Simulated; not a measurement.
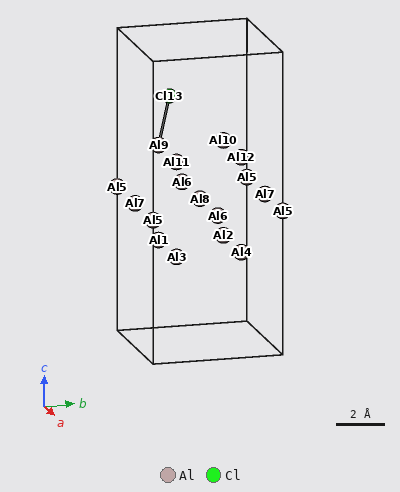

The input geometry (ball-and-stick view of the cell of the calculation, with the vacuum cut short, seen slightly off an axis; atoms are numbered from 1 in the order of the input). An atom can appear more than once, as a periodic image.

**Run report: Al$_{12}$Cl, geometry relaxation (part 1 of 2)**

System: Al$_{12}$Cl (slab, 13 atoms in the cell).
Method: DFT PBE, scalar-relativistic, plane waves, PAW, PAW set soft_1, no spin polarisation.

The structure derives from an entry of the Crystallography Open Database. The input holds or restrains some coordinates. Forces given for the steps count only the free coordinates. Figures and captions count atoms from 1; the log counts them from 0 in places.

### Input file
```yaml
crystal:
  lattice:
    - [5.7135165837, 0.0, 0.0]
    - [0.0, 5.7135165837, 0.0]
    - [0.0, 0.0, 19.6746954375]
  atoms:
    - { symbol: Al, position: [0.25, 0.25, 0.203306832] }
    - { symbol: Al, position: [0.25, 0.75, 0.203306832] }
    - { symbol: Al, position: [0.75, 0.25, 0.203306832] }
    - { symbol: Al, position: [0.75, 0.75, 0.203306832] }
    - { symbol: Al, position: [0.0, 0.0, 0.3092728611] }
    - { symbol: Al, position: [0.0, 0.5, 0.3092728611] }
    - { symbol: Al, position: [0.5, 0.0, 0.3092728611] }
    - { symbol: Al, position: [0.5, 0.5, 0.3092728611] }
    - { symbol: Al, position: [0.25, 0.25, 0.415492858] }
    - { symbol: Al, position: [0.25, 0.75, 0.415492858] }
    - { symbol: Al, position: [0.75, 0.25, 0.415492858] }
    - { symbol: Al, position: [0.75, 0.75, 0.415492858] }
    - { symbol: Cl, position: [0.25, 0.3333333333, 0.5236293706] }
basis:
  ecutwfc: 420
kpoints:
  mp_grid: { grid: [5, 5, 1] }
hamiltonian:
  xc: pbe
  pseudopotentials: { kind: paw, paw: { folder: soft_1 } }
scf:
  occupations: { method: gaussian, width: 0.1 }
output:
  forces: true
  eigenvalues: true
relax:
  adjacent_minimum: "off"
  f_tol: 0.025
  max_steps: 16
  constraints:
    - { sites: [0, 1, 2, 3, 4, 5, 6, 7, 8, 9, 10, 11] }
    - { sites: [12], fix: xy }
efield:
  axis: 3
  dipole_correction: true
  ramp_width: 0.04
```

Machine: 1 thread of Arm Neoverse V2, 24 GiB of memory available, shared host.

Launch command:
```bash
dft run input.yaml --threads 1 --pin off --max-ram 3072MiB --backend cpu --events-out ev --progress --plain --runs-dir out
```

### The program's output
```
Engine: dft, aarch64-unknown-linux-gnu
Pseudopotentials: kind: paw
Pseudopotential: Al, paw, valence charge 3, recommended cutoff 420 eV (normal), [file]
Pseudopotential: Cl, paw, valence charge 7, recommended cutoff 420 eV (normal), [file]
Functional definition: PBE
  parameter kappa = 0.804
  parameter beta = 0.06672455060314922
  exchange = pbe_x(kappa = kappa, mu = beta*pi^2/3)
  correlation = pbe_c(beta = beta)
Crystal: 13 atoms, lattice volume = 642.266 Å³
Basis set: ecut = 420 eV, 12653 PW (Γ), exchange–correlation on 80×80×270 points (8 copies of the dense FFT grid, shifted against one another)
Bands: 35, of which v1, the nominal top of the filled ones, is band 22 counted from 1 (21 counted from 0)
Symmetry: 2 space group operations
Space group: Pm (ITA 6), of the structure as read, at distance tolerance 8.6e-5 Å
k-points: 9 of 25 (time reversal used)
Non-local potential: Al, projectors of the file, l = 0: 2, l = 1: 2, l = 2: 1
Non-local potential: Cl, projectors of the file, l = 0: 2, l = 1: 2, l = 2: 1
PAW form: soft (Blöchl's): semilocal exchange-correlation on the pseudo side does not see the compensation charge
PAW one-centre angular grid: Al, 110 points (default); XC on 64 Gauss nodes
PAW one-centre angular grid: Cl, 110 points (default); XC on 64 Gauss nodes
Initial density: superposition of atomic densities (neutral atoms: chi_scale 0, normalization atom)
Initial wavefunctions: pseudopotential atomic-orbital guess
Functional: x = pbe(κ = 0.804, μ = 0.2195149727645171), c = pbe(β = 0.06672455060314922)
SCF iter   1: F=—  HF=-7529.159221 eV  |F-HF|=—  |Δ(HF+E_count)|=         —  Δρ=1.56e-2  dr2=6.88e0  ethr=3.10e-3  p=0.000 e·Å  D=3.66e-8 V/Å  ΔV_dip=-0.00 eV  dr2_dipole=1.14e-1  V_vac-E_F(+/−)=6.17/6.17 eV  ⟨swp⟩=9.7  Hψ=1966  notcnv=0
efield: sawtooth ramp at fractional position 0.8435 (placed from the atoms, in the widest stretch of the axis that holds none; the zero of the levels goes with the place), width 0.0400; the density the first Hamiltonian is built on has a dipole p = 0.000 e·Å; the dipole correction subtracts the counter field D = 3.66e-8 V/Å, which shifts the + side's vacuum level by -0.00 eV against the − side's; the planar-averaged density in the ramp window peaks in size at 1.3e-7 e/Å³
preconditioner: auto → LDOS  [metal: Δε(μ)=0.033 eV  Ē_g=6.244 eV  σ=0.100 eV  W_gap=0.18  n_scr=66 (ndim 8)  ℏωp=9.4 eV  f_vac=0.484  D(μ)=5.61/eV (n_scr^D=18)  β→1.0]
SCF iter   2: F=—  HF=-7527.674763 eV  |F-HF|=—  |Δ(HF+E_count)|=    1.48e0  Δρ=7.00e-3  dr2=5.15e-1  ethr=3.10e-3  p=-0.068 e·Å  D=-1.90e-2 V/Å  ΔV_dip=0.37 eV  dr2_dipole=3.66e-2  V_vac-E_F(+/−)=4.99/4.61 eV  ⟨swp⟩=3.0  Hψ=728  notcnv=0  defer=42
SCF iter   3: F=—  HF=-7527.673635 eV  |F-HF|=—  |Δ(HF+E_count)|=   1.13e-3  Δρ=2.57e-3  dr2=9.25e-2  ethr=1.20e-3  p=-0.144 e·Å  D=-4.05e-2 V/Å  ΔV_dip=0.80 eV  dr2_dipole=1.80e-3  V_vac-E_F(+/−)=5.43/4.63 eV  ⟨swp⟩=2.2  Hψ=548  notcnv=0  defer=42
SCF iter   4: F=—  HF=-7527.651520 eV  |F-HF|=—  |Δ(HF+E_count)|=   2.21e-2  Δρ=7.82e-4  dr2=1.32e-2  ethr=2.15e-4  p=-0.118 e·Å  D=-3.32e-2 V/Å  ΔV_dip=0.65 eV  dr2_dipole=3.01e-4  V_vac-E_F(+/−)=5.19/4.53 eV  ⟨swp⟩=2.1  Hψ=480  notcnv=0  defer=42
SCF iter   5: F=—  HF=-7527.648275 eV  |F-HF|=—  |Δ(HF+E_count)|=   3.25e-3  Δρ=1.57e-4  dr2=6.93e-4  ethr=3.07e-5  p=-0.129 e·Å  D=-3.64e-2 V/Å  ΔV_dip=0.72 eV  dr2_dipole=8.00e-6  V_vac-E_F(+/−)=5.21/4.49 eV  ⟨swp⟩=2.2  Hψ=502  notcnv=0  defer=42
SCF iter   6: F=—  HF=-7527.648348 eV  |F-HF|=—  |Δ(HF+E_count)|=   7.35e-5  Δρ=7.70e-5  dr2=1.21e-4  ethr=1.61e-6  p=-0.130 e·Å  D=-3.67e-2 V/Å  ΔV_dip=0.72 eV  dr2_dipole=1.50e-5  V_vac-E_F(+/−)=5.20/4.47 eV  ⟨swp⟩=2.0  Hψ=440  notcnv=0  defer=42
SCF iter   7: F=-7527.648361 eV  HF=-7527.648361 eV  |F-HF|=1.06e-7  |Δ(HF+E_count)|=   1.28e-5  Δρ=2.34e-5  dr2=8.02e-6  ethr=3.63e-8  p=-0.130 e·Å  D=-3.67e-2 V/Å  ΔV_dip=0.72 eV  dr2_dipole=1.88e-6  V_vac-E_F(+/−)=5.19/4.47 eV  ⟨swp⟩=21.0  Hψ=2563  notcnv=0
SCF 1 converged in 7 iterations: F = -7527.648361 eV  dr2 = 8.02e-6
  greatest PAW one-centre occupation: 0.908 electrons in one spin orbital (limit 2), on the Cl atom at site 12 (counted from 0), in its partial waves of l = 0
relax step   1: F+E_penalty+E_count = -7527.64836125 eV  Δ(F+E_penalty+E_count) = +0.000e0 eV  max|allowed force component| = 2.035e-1 eV/Å  Δτ_max = 0.0000 Å  (7 SCF iters, dr2 threshold 1.56e-5 eV, accepted)
Initial density: handed on by an earlier stage of this run
Initial wavefunctions: those handed on with the density
iter 1 solved again at ethr=1.96e-6 eV; its pass at ethr=3.10e-3 eV (dr2=8.44e-4 eV) is discarded
SCF iter   1: F=—  HF=-7527.650283 eV  |F-HF|=—  |Δ(HF+E_count)|=         —  Δρ=2.15e-4  dr2=9.42e-4  ethr=1.96e-6  p=-0.130 e·Å  D=-3.67e-2 V/Å  ΔV_dip=0.72 eV  dr2_dipole=3.08e-4  V_vac-E_F(+/−)=5.19/4.47 eV  ⟨swp⟩=2.3  Hψ=939  notcnv=0
efield: sawtooth ramp at fractional position 0.8435 (handed on by an earlier solve), width 0.0400; the density the first Hamiltonian is built on has a dipole p = -0.130 e·Å; the dipole correction subtracts the counter field D = -3.67e-2 V/Å, which shifts the + side's vacuum level by +0.72 eV against the − side's; the planar-averaged density in the ramp window peaks in size at 2.8e-6 e/Å³
preconditioner: auto → LDOS  [insulator: Δε(μ)=0.106 eV  Ē_g=6.090 eV  σ=0.100 eV  W_gap=0.52  n_scr=66 (ndim 8)  ℏωp=9.4 eV  f_vac=0.503  D(μ)=3.12/eV (n_scr^D=4)  ε∞_Penn≈3.4  β→1.0]
SCF iter   2: F=—  HF=-7527.650281 eV  |F-HF|=—  |Δ(HF+E_count)|=   1.16e-6  Δρ=2.43e-4  dr2=9.88e-4  ethr=1.96e-6  p=-0.140 e·Å  D=-3.95e-2 V/Å  ΔV_dip=0.78 eV  dr2_dipole=1.70e-4  V_vac-E_F(+/−)=5.24/4.46 eV  ⟨swp⟩=3.4  Hψ=601  notcnv=0
SCF iter   3: F=—  HF=-7527.650012 eV  |F-HF|=—  |Δ(HF+E_count)|=   2.69e-4  Δρ=2.28e-5  dr2=1.47e-5  ethr=1.96e-6  p=-0.136 e·Å  D=-3.84e-2 V/Å  ΔV_dip=0.76 eV  dr2_dipole=5.34e-6  V_vac-E_F(+/−)=5.22/4.47 eV  ⟨swp⟩=2.2  Hψ=409  notcnv=0
SCF iter   4: F=-7527.650011 eV  HF=-7527.650011 eV  |F-HF|=3.86e-7  |Δ(HF+E_count)|=   1.38e-6  Δρ=7.63e-6  dr2=9.72e-7  ethr=6.02e-9  p=-0.136 e·Å  D=-3.83e-2 V/Å  ΔV_dip=0.75 eV  dr2_dipole=2.82e-8  V_vac-E_F(+/−)=5.22/4.47 eV  ⟨swp⟩=14.7  Hψ=1989  notcnv=0
SCF 2 converged in 4 iterations: F = -7527.650011 eV  dr2 = 9.72e-7
relax step   2: F+E_penalty+E_count = -7527.65001071 eV  Δ(F+E_penalty+E_count) = -1.649e-3 eV  max|allowed force component| = 8.238e-2 eV/Å  Δτ_max = 0.0115 Å  (4 SCF iters, dr2 threshold 2.59e-6 eV, accepted)
SCF iter   1: F=—  HF=-7527.650508 eV  |F-HF|=—  |Δ(HF+E_count)|=         —  Δρ=1.45e-4  dr2=4.15e-4  ethr=1.04e-5  p=-0.136 e·Å  D=-3.83e-2 V/Å  ΔV_dip=0.75 eV  dr2_dipole=1.28e-4  V_vac-E_F(+/−)=5.22/4.47 eV  ⟨swp⟩=2.8  Hψ=648  notcnv=0
efield: sawtooth ramp at fractional position 0.8435 (handed on by an earlier solve), width 0.0400; the density the first Hamiltonian is built on has a dipole p = -0.136 e·Å; the dipole correction subtracts the counter field D = -3.83e-2 V/Å, which shifts the + side's vacuum level by +0.75 eV against the − side's; the planar-averaged density in the ramp window peaks in size at 2.7e-6 e/Å³
preconditioner: auto → LDOS  [insulator: Δε(μ)=0.105 eV  Ē_g=6.085 eV  σ=0.100 eV  W_gap=0.51  n_scr=66 (ndim 8)  ℏωp=9.4 eV  f_vac=0.503  D(μ)=3.12/eV (n_scr^D=4)  ε∞_Penn≈3.4  β→1.0]
SCF iter   2: F=—  HF=-7527.650532 eV  |F-HF|=—  |Δ(HF+E_count)|=   2.32e-5  Δρ=1.62e-4  dr2=4.34e-4  ethr=9.64e-7  p=-0.143 e·Å  D=-4.02e-2 V/Å  ΔV_dip=0.79 eV  dr2_dipole=7.28e-5  V_vac-E_F(+/−)=5.25/4.46 eV  ⟨swp⟩=3.3  Hψ=680  notcnv=0
SCF iter   3: F=—  HF=-7527.650416 eV  |F-HF|=—  |Δ(HF+E_count)|=   1.16e-4  Δρ=1.48e-5  dr2=7.08e-6  ethr=9.64e-7  p=-0.140 e·Å  D=-3.94e-2 V/Å  ΔV_dip=0.78 eV  dr2_dipole=2.72e-6  V_vac-E_F(+/−)=5.24/4.46 eV  ⟨swp⟩=2.1  Hψ=408  notcnv=0
SCF iter   4: F=—  HF=-7527.650351 eV  |F-HF|=—  |Δ(HF+E_count)|=   6.52e-5  Δρ=5.73e-6  dr2=5.08e-7  ethr=1.65e-8  p=-0.140 e·Å  D=-3.94e-2 V/Å  ΔV_dip=0.77 eV  dr2_dipole=3.27e-8  V_vac-E_F(+/−)=5.24/4.46 eV  ⟨swp⟩=2.4  Hψ=452  notcnv=0
SCF iter   5: F=—  HF=-7527.650351 eV  |F-HF|=—  |Δ(HF+E_count)|=   4.50e-8  Δρ=1.56e-6  dr2=1.36e-7  ethr=2.33e-10  p=-0.140 e·Å  D=-3.94e-2 V/Å  ΔV_dip=0.78 eV  dr2_dipole=4.32e-8  V_vac-E_F(+/−)=5.24/4.46 eV  ⟨swp⟩=14.2  Hψ=1956  notcnv=0
SCF iter   6: F=-7527.650351 eV  HF=-7527.650351 eV  |F-HF|=7.95e-9  |Δ(HF+E_count)|=   2.02e-8  Δρ=5.10e-7  dr2=1.03e-8  ethr=2.33e-10  p=-0.140 e·Å  D=-3.94e-2 V/Å  ΔV_dip=0.78 eV  dr2_dipole=3.19e-9  V_vac-E_F(+/−)=5.24/4.46 eV  ⟨swp⟩=4.9  Hψ=961  notcnv=0
SCF 3 converged in 6 iterations: F = -7527.650351 eV  dr2 = 1.03e-8
relax step   3: F+E_penalty+E_count = -7527.65035085 eV  Δ(F+E_penalty+E_count) = -3.401e-4 eV  max|allowed force component| = 3.254e-3 eV/Å  Δτ_max = 0.0079 Å  (6 SCF iters, accepted)
```

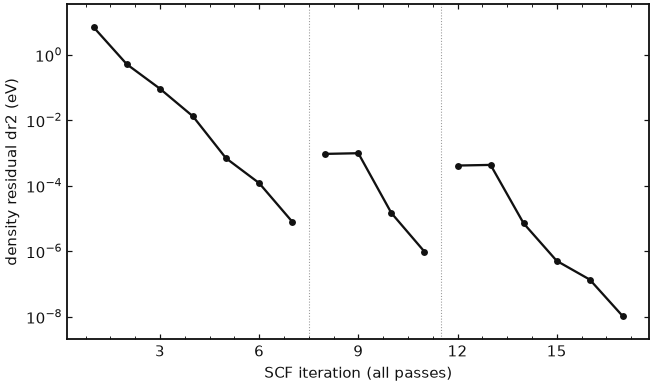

Convergence of the self-consistent field: density residual dr2 against the SCF iteration. The dotted lines part the SCF passes of the relaxation: geometry steps, rejected trials and re-solves on a re-selected basis. The passes take 7, 4 and 6 iterations.

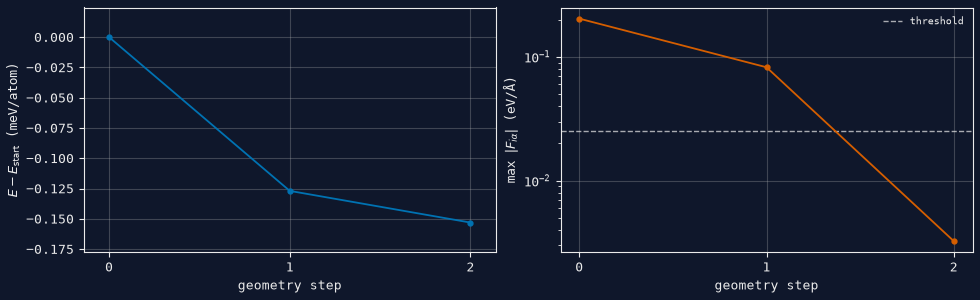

Progress of the restrained relaxation, step by step (the first geometry is step 0 here and step 1 in the log).

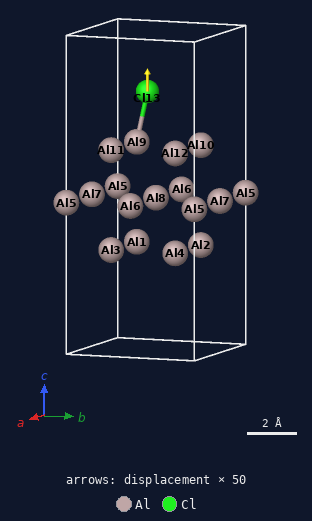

The starting structure with the displacements as yellow arrows, magnified 50 times (ball-and-stick view of the cell of the calculation, with the vacuum cut short, seen slightly off an axis). After 2 geometry steps the energy has fallen by 0.2 meV per atom. Largest force component: 0.2 eV/Å at the start, 0.0033 eV/Å at the end. Cl13 moves most: 0.019 Å. Al stays in place. The cell doesn't change. Among the contacts that change: Al9–Cl13 2.180 → 2.199 Å. (Atoms are counted from 1 in the order of the input.)
